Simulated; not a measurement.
# Magnetic state of CeIn5Rh from several starts, part 2 of 2

Does CeIn5Rh prefer parallel or opposed moments?

Plane-wave spin-polarised DFT; first run at PBE with U = 6 eV on Ce f; each input names its own settings.

So far, largest site moment (μB): step 2 (start 1: ferro +) 0.999.

In doubt: a part-filled 4f shell, where there is one, can sit in one of many states (steps 3, 4), so energies may not be the lowest and differences between runs may mislead; couplings from runs with rigid moments are approximate, which bears on exchange couplings and what follows from them; derivatives with an open 4f shell can jump between states (in some of the runs), which bears on exchange couplings and what follows from them.

## (3) Run 2 (antiferro q=(0,1/2,0) +−)

Level of this step: PBE with U = 6 eV on Ce f; plane-wave spin-polarised DFT, collinear, default PAW files, self-consistent single point.

Wavevectors q are in fractions of the reciprocal vectors of the first cell as typed.

Now an order with opposed moments, at the same cutoff and smearing.

To compare like with like, the orbital state of the lowest run so far is carried over.

The cell is doubled to 14 atoms to hold this order.

Input file input.yaml:

```yaml
crystal:
  lattice:
    - [4.69550091, 0.0, 0.0]
    - [0.0, 9.39100182, 0.0]
    - [0.0, 0.0, 7.5362368]
  atoms:
    - { symbol: Ce, position: [0.0, 0.0, 0.0], spin: 1.0 }
    - { symbol: Ce, position: [0.0, 0.5, 0.0], spin: -1.0 }
    - { symbol: In, position: [0.5, 0.25, 0.0] }
    - { symbol: In, position: [0.5, 0.75, 0.0] }
    - { symbol: In, position: [0.5, 0.0, 0.69518255] }
    - { symbol: In, position: [0.5, 0.5, 0.69518255] }
    - { symbol: In, position: [0.0, 0.25, 0.30481745] }
    - { symbol: In, position: [0.0, 0.75, 0.30481745] }
    - { symbol: In, position: [0.5, 0.0, 0.30481745] }
    - { symbol: In, position: [0.5, 0.5, 0.30481745] }
    - { symbol: In, position: [0.0, 0.25, 0.69518255] }
    - { symbol: In, position: [0.0, 0.75, 0.69518255] }
    - { symbol: Rh, position: [0.0, 0.0, 0.5] }
    - { symbol: Rh, position: [0.0, 0.5, 0.5] }
magnetization:
  spin_polarized: true
kpoints:
  mp_grid: { grid: [8, 4, 6] }
hamiltonian:
  xc: pbe
  hubbard:
    occupation_matrices:
      a0_more:
        matrix:
          - [0.0048, 0.0, 0.0, 0.0, 0.0, 0.0, 0.0]
          - [0.0, 0.0044, 0.0, 0.0, 0.0, 0.001, 0.0]
          - [0.0, 0.0, 0.0044, 0.0, 0.0, 0.0, -0.001]
          - [0.0, 0.0, 0.0, 0.9857, 0.0, 0.0, 0.0]
          - [0.0, 0.0, 0.0, 0.0, 0.0039, 0.0, 0.0]
          - [0.0, 0.001, 0.0, 0.0, 0.0, 0.0038, 0.0]
          - [0.0, 0.0, -0.001, 0.0, 0.0, 0.0, 0.0038]
      a0_less:
        matrix:
          - [0.0042, 0.0, 0.0, 0.0, 0.0, 0.0, 0.0]
          - [0.0, 0.004, 0.0, 0.0, 0.0, 0.0008, 0.0]
          - [0.0, 0.0, 0.004, 0.0, 0.0, 0.0, -0.0008]
          - [0.0, 0.0, 0.0, 0.005, 0.0, 0.0, 0.0]
          - [0.0, 0.0, 0.0, 0.0, 0.0036, 0.0, 0.0]
          - [0.0, 0.0008, 0.0, 0.0, 0.0, 0.0033, 0.0]
          - [0.0, 0.0, -0.0008, 0.0, 0.0, 0.0, 0.0033]
    sites:
      - { site: 0, l: f, u_eff: 6.0, starting_ns: [{ spin: up, occupation_matrix: a0_more }, { spin: down, occupation_matrix: a0_less }] }
      - { site: 1, l: f, u_eff: 6.0, starting_ns: [{ spin: up, occupation_matrix: a0_less }, { spin: down, occupation_matrix: a0_more }] }
scf:
  occupations: { method: fermi_dirac, width: 0.15 }
  lower_state_search: "off"
checkpoint:
  write: ground.run
  compress: false
  write_wavefunctions: false
  write_every: 100000
```

Run with:

```
dft run input.yaml --threads 4 --pin off --max-ram 8192MiB --backend cpu --events-out ev --progress --plain --runs-dir out
```

Numbers of over 12 decimals in the logs are rounded to 6 here.

The log of the run:

```text
[...]
band count auto-derived: 117, from the close of a first SCF at 114 (N_el = 188.0; filled up to band 94; 114 by the electrons, moments and atoms)
[...]
Crystal: 14 atoms, lattice volume = 332.314 Å³
Basis set: ecut = 420 eV, 6509 PW (Γ)
Bands: 114, of which v1, the nominal top of the filled ones, is band 94 counted from 1 (93 counted from 0)
Symmetry: 8 space group operations
[...]
k-points: 60 of 192
[...]
Starting moments: Σ|m| = 2 μB on 2 of 14 sites
Starting magnetic order: antiferromagnet; a translation exchanges its spin sublattices: spin-degenerate at every k-point
[...]
SCF iter   1: F=—  HF=-81960.581013 eV  |F-HF|=—  |Δ(HF+E_count)|=         —  Δρ=9.81e-2 (↑9.81e-2 ↓9.81e-2)  dr2=3.45e2  dr2_m=1.10e0  M=0.000 μB ∫|m|=2.276 μB  β_m=1.00  ethr=3.10e-3  ⟨swp⟩=6.3  Hψ=24940  notcnv=0
[...]
SCF iter   6: F=—  HF=-81940.409686 eV  |F-HF|=—  |Δ(HF+E_count)|=   1.14e-1  Δρ=3.02e-3 (↑3.02e-3 ↓3.02e-3)  dr2=8.28e-2  dr2_m=6.48e-4  M=0.000 μB ∫|m|=2.231 μB  β_m=0.30  ethr=3.05e-4  ⟨swp⟩=3.4  Hψ=14511  notcnv=0  defer=1
[...]
spin-set hold released at iteration 6 (site moments contracting): the magnetisation degrees of freedom join the quasi-Newton model from the next iteration; the mixer history was flushed
SCF iter   7: F=—  HF=-81940.416405 eV  |F-HF|=—  |Δ(HF+E_count)|=   6.72e-3  Δρ=2.21e-3 (↑2.21e-3 ↓2.21e-3)  dr2=5.70e-2  dr2_m=1.93e-4  M=0.000 μB ∫|m|=2.231 μB  β_m=0.65  ethr=4.40e-5  ⟨swp⟩=2.0  Hψ=8312  notcnv=0
[...]
SCF iter  14: F=-81940.422638 eV  HF=-81940.422638 eV  |F-HF|=3.60e-8  |Δ(HF+E_count)|=   1.46e-7  Δρ=1.44e-6 (↑1.44e-6 ↓1.44e-6)  dr2=7.29e-8  dr2_m=2.31e-11  M=0.000 μB ∫|m|=2.230 μB  ethr=5.32e-11  ⟨swp⟩=7.8  Hψ=28639  notcnv=0
SCF 1, on 114 bands, converged in 14 iterations: F = -81940.422638 eV; the run's SCF on all bands comes behind
[...]
The result of the SCF on 114 bands, without forces or a stress, told ahead of the SCF on all bands, whose result is the run's:
SCF converged after 14 iterations
Magnetization: 0.0000 μB (94.0000 up, 94.0000 down)
Absolute magnetization: 2.1997 μB (∫|ρ↑−ρ↓|, with the PAW one-centre terms)
[...]
Per-site moments (μB) at R_I (Å): [(1.002172, 1.354920), (-1.002172, 1.354920), (-1.1217936076290851e-16, 1.354920), (1.0582941483710744e-16, 1.354920), (-0.00173397, 1.142826), (0.00173397, 1.142826), (-6.012608105481632e-17, 1.142826), (9.299546100636821e-17, 1.142826), (-0.00173397, 1.142826), (0.00173397, 1.142826), (-4.766701954850465e-17, 1.142826), (5.3082978148196853e-17, 1.142826), (0.00280656, 1.142826), (-0.00280656, 1.142826)]
Free energy (F): -81940.422638 eV
[...]
Internal energy: -81940.052673 eV  (E = F + TS)
E sigma→0 (E₀):  -81940.237655 eV
Entropy (-TS):   -0.369965 eV (-26.426 meV/atom)
Fermi energy:    12.611477 eV
[...]
--- Specified on-site occupations, and those of the state reported ---
  electrons in the specified blocks: 2.0764 specified, 2.0769 found
  site 0 (l=f) ↓: largest change of an orbital's occupation 0.0002; electrons 0.0274 specified, 0.0273 found; spectral distance 0.0002
  site 1 (l=f) ↑: largest change of an orbital's occupation 0.0002; electrons 0.0274 specified, 0.0273 found; spectral distance 0.0002
[...]
--- Band table (eV; the first three rows and the last of 120) ---
  k-point 0 ↑: bands = [... 90 lower, 11.9162, 13.1514, 13.1575, 13.2658, 13.5226, 13.7067, 13.9516, 14.0731, ... 16 higher]
  k-point 1 ↑: bands = [... 90 lower, 12.1885, 12.7505, 12.8670, 13.0604, 13.0647, 13.3661, 14.2123, 14.3345, ... 16 higher]
  k-point 2 ↑: bands = [... 90 lower, 11.8673, 12.2848, 12.5860, 12.9122, 12.9437, 12.9459, 13.4902, 13.8883, ... 16 higher]
  k-point 59 ↓: bands = [... 90 lower, 11.1497, 11.2837, 11.2952, 12.1005, 12.1336, 12.9286, 12.9909, 13.3545, ... 16 higher]
Bands: 117, of which v1, the nominal top of the filled ones, is band 94 counted from 1 (93 counted from 0)
[...]
Starting moments: Σ|m| = 2 μB on 2 of 14 sites; this step starts from the density that it was given
iter 1 solved again at ethr=5.36e-8 eV; its pass at ethr=3.10e-3 eV (dr2=1.01e-4 eV) is discarded
[...]
SCF iter   2: F=-81940.422638 eV  HF=-81940.422638 eV  |F-HF|=5.95e-9  |Δ(HF+E_count)|=   7.65e-8  Δρ=9.78e-7 (↑9.78e-7 ↓9.78e-7)  dr2=3.31e-8  dr2_m=2.16e-11  M=0.000 μB ∫|m|=2.230 μB  ethr=3.84e-11  ⟨swp⟩=9.1  Hψ=27904  notcnv=0
SCF 2 converged in 2 iterations: F = -81940.422638 eV  dr2 = 3.31e-8
SCF converged after 16 iterations (14 of them on 114 bands)
Magnetization: 0.0000 μB (94.0000 up, 94.0000 down)
Absolute magnetization: 2.1997 μB (∫|ρ↑−ρ↓|, with the PAW one-centre terms)
[...]
Per-site moments (μB) at R_I (Å): [(1.002173, 1.354920), (-1.002173, 1.354920), (-6.661465340058013e-17, 1.354920), (6.026471320303365e-17, 1.354920), (-0.00173396, 1.142826), (0.00173396, 1.142826), (7.487249261628371e-17, 1.142826), (-5.0983281568557465e-17, 1.142826), (-0.00173396, 1.142826), (0.00173396, 1.142826), (1.0821604505218148e-16, 1.142826), (-6.413534741978733e-17, 1.142826), (0.00280656, 1.142826), (-0.00280656, 1.142826)]
Free energy (F): -81940.422638 eV
[...]
Internal energy: -81940.052671 eV  (E = F + TS)
E sigma→0 (E₀):  -81940.237654 eV
Entropy (-TS):   -0.369966 eV (-26.426 meV/atom)
Fermi energy:    12.611482 eV
[...]
--- Specified on-site occupations, and those of the state reported ---
  electrons in the specified blocks: 2.0764 specified, 2.0769 found
[...]
--- Band table (eV; the first three rows and the last of 120) ---
  k-point 0 ↑: bands = [... 90 lower, 11.9162, 13.1514, 13.1575, 13.2658, 13.5226, 13.7067, 13.9517, 14.0731, ... 19 higher]
  k-point 1 ↑: bands = [... 90 lower, 12.1885, 12.7505, 12.8670, 13.0604, 13.0647, 13.3661, 14.2123, 14.3345, ... 19 higher]
  k-point 2 ↑: bands = [... 90 lower, 11.8673, 12.2848, 12.5860, 12.9122, 12.9437, 12.9459, 13.4902, 13.8883, ... 19 higher]
  k-point 59 ↓: bands = [... 90 lower, 11.1497, 11.2837, 11.2952, 12.1005, 12.1336, 12.9286, 12.9909, 13.3545, ... 19 higher]
Occupation matrices written to <dir>
```

It took 91 s on 4 threads of Arm Neoverse V2, shared host; peak memory 3.9 GiB.

Site moment by atom:

| atom | site moment (μB) |
| --- | --- |
| Ce1 | 1.00 |
| Ce2 | -1.00 |
| In3 | 0.00 |
| In4 | 0.00 |
| In5 | 0.00 |
| In6 | 0.00 |
| In7 | 0.00 |
| In8 | 0.00 |
| In9 | 0.00 |
| In10 | 0.00 |
| In11 | 0.00 |
| In12 | 0.00 |
| Rh13 | 0.00 |
| Rh14 | 0.00 |

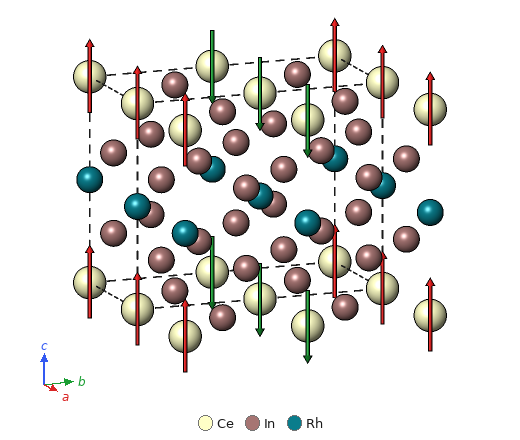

Site moment as arrows, the longest 1.00 μB. Up and down stand for the sign. Arrows give size and sign along the axis of quantisation, drawn up and down the page. The two directions have two colours. 2×1×1 cells are drawn. Some periodic images of atoms are drawn too.

The run ends antiferromagnetic, with moments up to 1.00 μB, 0.0550 meV an atom above the first run in free energy.

## (4) Run 3 (antiferro q=(1/2,1/2,0) +−)

A self-consistent run from these starting moments shows which magnetic state they lead to.

To compare like with like, the orbital state of the lowest run so far is carried over.

This order needs a doubled cell of 14 atoms.

This run holds the same structure in another cell (a 4.696 → 9.391 Å, b 9.391 → 6.640 Å, γ 90.0 → 45.0°).

input.yaml, the sections that differ from step 3:

```yaml
crystal:
  lattice:
    - [9.39100182, 0.0, 0.0]
    - [4.69550091, 4.69550091, 0.0]
    - [0.0, 0.0, 7.5362368]
  atoms:
    - { symbol: Ce, position: [0.0, 0.0, 0.0], spin: 1.0 }
    - { symbol: Ce, position: [0.5, 0.0, 0.0], spin: -1.0 }
    - { symbol: In, position: [0.0, 0.5, 0.0] }
    - { symbol: In, position: [0.5, 0.5, 0.0] }
    - { symbol: In, position: [0.25, 0.0, 0.69518255] }
    - { symbol: In, position: [0.75, 0.0, 0.69518255] }
    - { symbol: In, position: [0.75, 0.5, 0.30481745] }
    - { symbol: In, position: [0.25, 0.5, 0.30481745] }
    - { symbol: In, position: [0.25, 0.0, 0.30481745] }
    - { symbol: In, position: [0.75, 0.0, 0.30481745] }
    - { symbol: In, position: [0.75, 0.5, 0.69518255] }
    - { symbol: In, position: [0.25, 0.5, 0.69518255] }
    - { symbol: Rh, position: [0.0, 0.0, 0.5] }
    - { symbol: Rh, position: [0.5, 0.0, 0.5] }
kpoints:
  mp_grid: { grid: [4, 8, 6] }
# magnetization, hamiltonian, scf, checkpoint: as in step 3
```

The log of the run:

```text
[...]
Crystal: 14 atoms, lattice volume = 332.314 Å³
Basis set: ecut = 420 eV, 6513 PW (Γ)
Bands: 114, of which v1, the nominal top of the filled ones, is band 94 counted from 1 (93 counted from 0)
Symmetry: 16 space group operations
[...]
k-points: 36 of 192
[...]
Starting moments: Σ|m| = 2 μB on 2 of 14 sites
[...]
k-point 1 ↑: bands = [... 90 lower, 11.0492, 11.4070, 11.4070, 12.1932, 12.8670, 12.9243, 13.0622, 13.0622, ... 19 higher]
  k-point 2 ↑: bands = [... 90 lower, 11.2077, 11.5891, 11.5891, 11.8673, 12.5978, 12.9434, 12.9434, 13.1539, ... 19 higher]
  k-point 35 ↓: bands = [... 90 lower, 11.3195, 12.2066, 12.2080, 12.9969, 13.0280, 13.0745, 13.2111, 13.6843, ... 19 higher]
Occupation matrices written to <dir>
[key lines of the parts left out:]
SCF converged after 16 iterations (14 of them on 114 bands)
Magnetization: 0.0000 μB (94.0000 up, 94.0000 down)
Free energy (F): -81940.422219 eV
Fermi energy:    12.611928 eV
```

It took 57 s on 4 threads; peak memory 2.8 GiB.

Site moment by atom:

| atom | site moment (μB) |
| --- | --- |
| Ce1 | 1.00 |
| Ce2 | -1.00 |
| In3 | 0.00 |
| In4 | 0.00 |
| In5 | 0.00 |
| In6 | 0.00 |
| In7 | 0.00 |
| In8 | 0.00 |
| In9 | 0.00 |
| In10 | 0.00 |
| In11 | 0.00 |
| In12 | 0.00 |
| Rh13 | 0.01 |
| Rh14 | -0.01 |

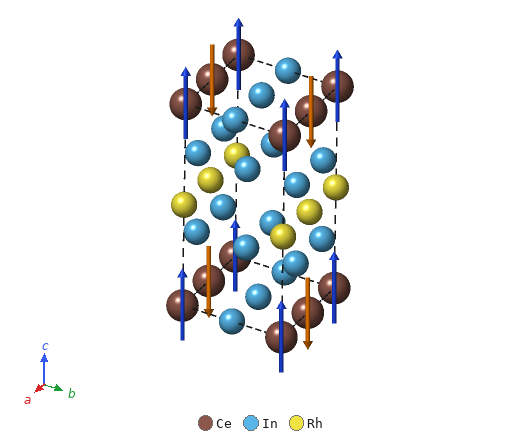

Site moment as arrows, the longest 1.00 μB. Up and down stand for the sign. Arrows give size and sign along the axis of quantisation, drawn up and down the page. The two directions have two colours. Some periodic images of atoms are drawn too.

The run ends antiferromagnetic, with moments up to 1.00 μB, 0.0849 meV an atom above the first run in free energy.

## (5) The states side by side

Lowest of the starts tried; no proof of the ground state. Ranking, by row:

| typed order | final state | order kept | energy over the lowest (meV an atom) | energy (meV a magnetic atom) | largest moment (μB) | net moment (μB a cell) | atoms |
| --- | --- | --- | --- | --- | --- | --- | --- |
| ferro + | ferromagnetic | yes | 0 | 0 | 0.999 | 1.012 | 7 |
| antiferro q=(0,1/2,0) +- | antiferromagnetic | yes | 0.055 | 0.385 | 1.002 | 0 | 14 |
| antiferro q=(1/2,1/2,0) +- | antiferromagnetic | yes | 0.085 | 0.594 | 1.004 | 0 | 14 |

## (6) Check by the couplings

Couplings from a run on the lowest state (rigid moments), the nearest shells, then any above a tenth of the largest J:

| pair | distance (Å) | mean J (meV) | range within the shell (meV) |
| --- | --- | --- | --- |
| Ce–Ce | 4.70 | 0.109 | 0 |
| Ce–Ce | 6.64 | 0.00628 | 0 |
| Ce–Ce | 7.54 | -0.102 | 0 |
| Ce–Ce | 8.88 | -0.0151 | 0 |
| Ce–Ce | 9.39 | 0.00961 | 0 |

With E = −Σ J e·e over ordered pairs, summed pair by pair out to 10.04 Å, the orders cost (meV a magnetic atom):

| typed order | self-consistent | from the couplings |
| --- | --- | --- |
| ferro + | 0.0 | 0.0 |
| antiferro q=(0,1/2,0) +- | 0.4 | 0.4 |
| antiferro q=(1/2,1/2,0) +- | 0.6 | 0.6 |

## (7) Outcome

- lowest state found: ferromagnetic (typed ferro +)
- largest site moment in that state: 0.999 μB
- net moment a cell in that state: 1.01 μB
- next state: antiferromagnetic, 0.385 meV a magnetic atom higher

**Reading.** Of the runs that finished, the ferromagnetic state from the start «ferro +» lies lowest, with moments up to 0.999 μB, 0.38 meV a magnetic atom below the next, an antiferromagnetic state. The two lowest states lie so close that the mesh, the functional or spin–orbit coupling could swap them. The moments on Ce change by no more than 1 % between the orders, so they keep their size. A coupling run on the lowest state with moments reads a negative rotation (-0.69 meV a cell at q = (0.00, 0.00, -0.50) of its cell, a point of a coarse mesh), so another order, collinear or not, may lie lower; for orders in the ranking the self-consistent energies outweigh this reading. The couplings rank the orders as the self-consistent runs do; the largest miss is 0.0330 meV, on an order at 0.594 meV.

What this leaves open: Only free energies at a smearing of 0.15 eV are compared; with states at the Fermi level the differences shift at zero width. Only 3 distinct end states were reached, which is no proof of the ground state: further patterns and wavevectors are not in the ranking. The cell is a computed entry of a database, at its computed volume; whether it is the phase that this substance takes at low temperature was not checked, so the results belong to this structure alone. Compounds of Ce, Sm and Yb can be of mixed valence; a U then imposes a local moment that the real crystal need not have. Open f shells have many stationary orbital fillings and no spin–orbit coupling acts here, so the state need not be the lowest and spin-only moments miss the orbital part.

[Logs and program files are shortened in this print: banners, set-up blocks, solver, clock and traceback lines can be left out without a mark of their own.]

[Logs are printed without paths, hosts, clocks, repeated set-up lines and the standing remarks that a program may print on its own settings, such as how far it seeks lower states.]

[Hosts, paths, dates, database ids (printed as entryN), source tags and the programs' standing remarks are cut or masked in the printed files.]

[Where a cell is said to come from a database of computed structures, the database is the Materials Project.]
